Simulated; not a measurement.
# EuCd₂Sb₂: zone-centre modes as displacements

EuCd₂Sb₂ in the trigonal space group P3̄m1. The arrows show how the atoms move in two of the vibrations at the zone centre; half a period later all arrows turn round. Modes computed with PBEsol+D3(BJ) by linear response (a plane-wave cutoff of 420 eV and 12 × 12 × 6 k-points), at the computed lattice constants.

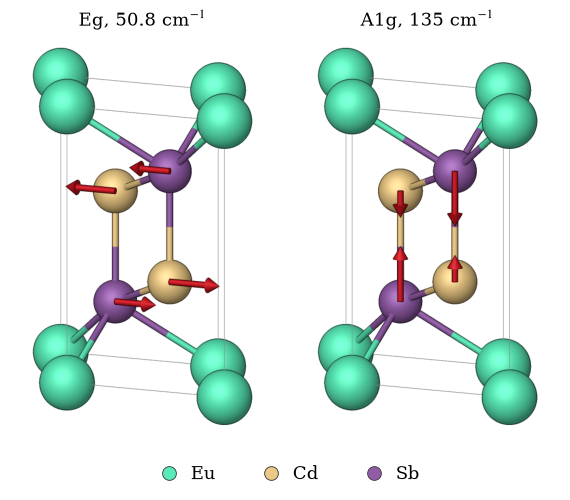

- The Eg mode at 50.8 cm⁻¹ is twofold, so the motion can also point elsewhere; in it only Cd and Sb atoms move.
- The A1g mode at 135 cm⁻¹: only Cd and Sb atoms move.

The run is spin-polarised and ferromagnetic; other magnetic orders weren't compared here.

Run time: 50 min on 4 threads of AMD EPYC (Zen 3), shared host (DFPT phonons, PBEsol+D3(BJ), spin-polarised, EuCd2Sb2, 5 atoms, k-mesh 12×12×6, cutoff 420 eV).
